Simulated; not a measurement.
# BeBH+ (quartet): a spread of methods, bases and active spaces

Aim: run BeBH+ (quartet) at one geometry under a spread of methods, basis sets, frozen cores, active spaces and options, and see what each costs and gives.

Method: the settings change from run to run; program: unnamed code, Gaussian basis.

**1. The system**

The geometry is a PBE0/def2-TZVP stationary point (not a proven minimum) of the parent state, kept for this charge and spin.

3 atoms, charge 1, spin multiplicity 4.

Atoms are counted from 1 here; the program's logs count them from 0.

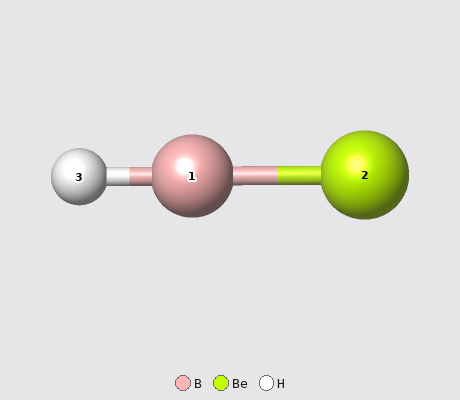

The structure; boron pink, beryllium green, hydrogen white; atoms are numbered from 1 in the order of the file.

**2. CISD/aug-cc-pVDZ**

Contents of in.yaml:

```yaml
crystal:
  periodic: [false, false, false]
  atoms:
    - {symbol: B, position_ang: [0.000000, 0.000000, 0.207806]}
    - {symbol: Be, position_ang: [0.000000, 0.000000, -1.605007]}
    - {symbol: H, position_ang: [0.000000, 0.000000, 1.397201]}
basis:
  gaussian: {orbitals: aug-cc-pVDZ}
total_charge: 1
magnetization: {spin_polarized: false, initial_magnetization: 3}
correlation: {active_space: {ras: {orbitals: [1, 3, 49], electrons: 5, max_holes: 2, max_particles: 2}, fixed_orbitals: true}}
scf: {lower_state_search: off}
```

On the command line:

```bash
$ dft run in.yaml --threads 1 --pin off --events-out ev --progress --plain --max-ram 2393MiB
```

Standard output:

```text
Functional definition: HF
  name "HF"
  cite "Fock, Z. Phys. 61, 126 (1930) doi:10.1007/BF01340294"
  parent pbe
  exchange = exact_x
  correlation = 0
these checks for a lower state are left out or cut short: stability, starts, cluster_reference, orbital_swaps, neighbouring_geometries, increment
525 factors; integrals over basis functions are off by at most 9.6e-4 eV
mean field evaluation 1: about -1068.8386 eV, gradient 1.4e1 eV
mean field evaluation 2: about -1068.8497 eV, gradient 1.4e1 eV
mean field evaluation 4: about -1070.5581 eV, gradient 6.3e0 eV
mean field evaluation 8: about -1071.4975 eV, gradient 2.3e-1 eV
mean field evaluation 16: about -1071.4980 eV, gradient 1.0e-6 eV
mean field -1071.49798656 eV, -39.3768247188 hartree, gradient 1.0e-6 eV, S^2 3.750000; 0 other end points of the search recorded, 0 dependent functions left out
reference -1071.49798656 eV, -39.3768247188 hartree; 6, 3 occupied and 49, 52 virtual orbitals, 525 factors
state -1073.63727424 eV, -39.4554420907 hartree
Total energy: -1073.63727424 eV, -39.4554420907 hartree
Checks for a lower state left out: stability, starts, cluster_reference, orbital_swaps, neighbouring_geometries, increment
```

Wall time 3.9 s (1 thread of Intel Xeon at 2.70GHz, shared host).

From the report: 10,077 determinants.

**3. BCCD on UHF/def2-SVPD**

Contents of in.yaml:

```yaml
crystal:
  periodic: [false, false, false]
  atoms:
    - {symbol: B, position_ang: [0.000000, 0.000000, 0.207806]}
    - {symbol: Be, position_ang: [0.000000, 0.000000, -1.605007]}
    - {symbol: H, position_ang: [0.000000, 0.000000, 1.397201]}
basis:
  gaussian: {orbitals: def2-SVPD}
total_charge: 1
magnetization: {spin_polarized: true, initial_magnetization: 3}
correlation: {method: bccd, electrons: outside_noble_gas, diis_vectors: 2}
accuracy: high
output: {forces: true}
```

Same command.

Standard output, shortened:

```text
Functional definition: HF
  name "HF"
  cite "Fock, Z. Phys. 61, 126 (1930) doi:10.1007/BF01340294"
  parent pbe
[...]
788 factors; integrals over basis functions are off by at most 3.0e-9 eV
[...]
mean field -1070.42698966 eV, -39.3374663086 hartree, gradient 2.2e-8 eV, S^2 3.752372; 9 other end points of the search recorded, 0 dependent functions left out
determinant -1070.42698966 eV, -39.3374663086 hartree, with singles and doubles -1072.53434514 eV, -39.4149101941 hartree
determinant -1070.30403163 eV, -39.3329476844 hartree, with singles and doubles -1071.97577897 eV, -39.3943832658 hartree
determinant -1067.15446567 eV, -39.2172032701 hartree, with singles and doubles -1068.85098112 eV, -39.2795490629 hartree
2 core orbitals not correlated: weight in the atoms' cores, before any rotation towards them, 1.000 or more for the frozen orbitals, at most 0.000 for the correlated occupied ones
reference -1070.42698966 eV, -39.3374663086 hartree; 4, 1 occupied and 34, 37 virtual orbitals, 788 factors
second order -1.56071120 eV of doubles, -0.00000000 eV of singles
cycle   1  -2.11123525 eV  change   -8.2e-2 eV  update   2.1e-2
[...]
cycle  41  -2.11905919 eV  change   2.5e-12 eV  update  2.5e-10
[...]
Total energy: -1072.54604885 eV, -39.4153402975 hartree
Atom 0 at     0.000000     0.000000     0.207806 Å, force     0.000000     0.000000    -1.723861 eV/Å
Atom 1 at     0.000000     0.000000    -1.605007 Å, force    -0.000000    -0.000000     1.222578 eV/Å
Atom 2 at     0.000000     0.000000     1.397201 Å, force    -0.000000    -0.000000     0.501283 eV/Å
Dipole moment:    -0.000000    -0.000000    -1.050271 e Å
```

It took 12 s on 1 thread of Intel Xeon at 2.70GHz, shared host.

From the report: ⟨S²⟩ of the determinant 3.752 (pure quartet: 3.75); correlation -2.1191 eV; largest double amplitude 0.12.

**4. BCCD(T) on ROHF/aug-cc-pVDZ**

Contents of in.yaml:

```yaml
crystal:
  periodic: [false, false, false]
  atoms:
    - {symbol: B, position_ang: [0.000000, 0.000000, 0.207806]}
    - {symbol: Be, position_ang: [0.000000, 0.000000, -1.605007]}
    - {symbol: H, position_ang: [0.000000, 0.000000, 1.397201]}
basis:
  gaussian: {orbitals: aug-cc-pVDZ}
total_charge: 1
magnetization: {spin_polarized: false, initial_magnetization: 3}
correlation: {method: bccd_t, electrons: valence}
```

The command is unchanged.

Standard output, shortened:

```text
Functional definition: HF
  name "HF"
  cite "Fock, Z. Phys. 61, 126 (1930) doi:10.1007/BF01340294"
  parent pbe
[...]
525 factors; integrals over basis functions are off by at most 9.6e-4 eV
[...]
mean field -1071.49798656 eV, -39.3768247188 hartree, gradient 1.0e-6 eV, S^2 3.750000; 7 other end points of the search recorded, 0 dependent functions left out
[...]
determinant -1071.49798656 eV, -39.3768247188 hartree, with singles and doubles -1073.67130492 eV, -39.4566926954 hartree
determinant -1071.44154373 eV, -39.3747504831 hartree, with singles and doubles -1073.20917173 eV, -39.4397096138 hartree
determinant -1068.04315091 eV, -39.2498618503 hartree, with singles and doubles -1069.92298171 eV, -39.3189443579 hartree
determinant -1071.49798656 eV, -39.3768247188 hartree, with singles and doubles -1073.68942212 eV, -39.4573584899 hartree
determinant -1071.44154373 eV, -39.3747504831 hartree, with singles and doubles -1073.23520965 eV, -39.4406664898 hartree
[...]
1 core orbitals not correlated: weight in the atoms' cores, before any rotation towards them, 1.000 or more for the frozen orbitals, at most 0.000 for the correlated occupied ones
reference -1071.49798656 eV, -39.3768247188 hartree; 5, 2 occupied and 49, 52 virtual orbitals, 525 factors
second order -1.59721813 eV of doubles, -0.00647072 eV of singles
cycle   1  -2.19083725 eV  change    6.0e-4 eV  update   9.6e-3
[...]
cycle  10  -2.18384506 eV  change    2.3e-6 eV  update   3.4e-6
perturbative correction -0.06985839 eV, -0.0025672485 hartree
Total energy: -1073.75169002 eV, -39.4596467931 hartree
```

Wall time 7.5 s (1 thread of Intel Xeon at 2.70GHz, shared host).

From the report: correlation -2.2537 eV; largest double amplitude 0.10.

**5. CCSD(T) on ROHF/x2c-TZVPPall**

in.yaml: that of step 4 with these lines changed.

```diff
@@ -7,5 +7,8 @@
 basis:
-  gaussian: {orbitals: aug-cc-pVDZ}
+  gaussian: {orbitals: x2c-TZVPPall}
 total_charge: 1
 magnetization: {spin_polarized: false, initial_magnetization: 3}
-correlation: {method: bccd_t, electrons: valence}
+correlation: {method: ccsd_t, electrons: valence}
+accuracy: high
+scf: {omitted_lower_state_checks: [cluster_reference]}
+output: {forces: true}
```

Launched as before.

Standard output, shortened:

```text
Functional definition: HF
  name "HF"
  cite "Fock, Z. Phys. 61, 126 (1930) doi:10.1007/BF01340294"
  parent pbe
[...]
970 factors; integrals over basis functions are off by at most 3.2e-9 eV
[...]
mean field -1071.87842630 eV, -39.3908056214 hartree, gradient 1.3e-8 eV, S^2 3.750000; 6 other end points of the search recorded, 0 dependent functions left out
1 core orbitals not correlated: weight in the atoms' cores, before any rotation towards them, 1.000 or more for the frozen orbitals, at most 0.000 for the correlated occupied ones
reference -1071.87842630 eV, -39.3908056214 hartree; 5, 2 occupied and 58, 61 virtual orbitals, 970 factors
second order -2.57319706 eV of doubles, -0.00686385 eV of singles
cycle   1  -2.99836277 eV  change   -4.2e-1 eV  update   5.8e-2
[...]
cycle  25  -3.22956545 eV  change   2.6e-10 eV  update  2.9e-10
perturbative correction -0.08594474 eV, -0.0031584110 hartree
[...]
Total energy: -1075.19393650 eV, -39.5126483736 hartree
Relativity: scalar
Atom 0 at     0.000000     0.000000     0.207806 Å, force    -0.000000    -0.000000    -1.621253 eV/Å
Atom 1 at     0.000000     0.000000    -1.605007 Å, force     0.000000     0.000000     1.350067 eV/Å
Atom 2 at     0.000000     0.000000     1.397201 Å, force     0.000000     0.000000     0.271186 eV/Å
Dipole moment:    -0.000000    -0.000000    -1.042192 e Å
Checks for a lower state left out: cluster_reference
```

It took 26 s on 1 thread of Intel Xeon at 2.70GHz, shared host; peak memory 0.54 GiB.

From the report: correlation -3.3155 eV; T1 0.036; largest double amplitude 0.11.

**6. All runs side by side**

| level | correlated | functions | energy (eV) | time |
| --- | --- | --- | --- | --- |
| CISD/aug-cc-pVDZ | outside noble gas | 55 | -1073.6373 | 3.9 s |
| BCCD on UHF/def2-SVPD | outside noble gas | 40 | -1072.5460 | 12 s |
| BCCD(T) on ROHF/aug-cc-pVDZ | valence | 55 | -1073.7517 | 7.5 s |
| CCSD(T) on ROHF/x2c-TZVPPall | valence | 64 | -1075.1939 | 26 s |

**7. Summary of results**

```
quantity                               value
    runs                                   4
quickest             CISD/aug-cc-pVDZ, 3.9 s
 slowest  CCSD(T) on ROHF/x2c-TZVPPall, 26 s
```

In words: Total energies in different bases or with other cores can't be set against each other. CCSD(T) on ROHF/x2c-TZVPPall took 7 times as long as CISD/aug-cc-pVDZ.
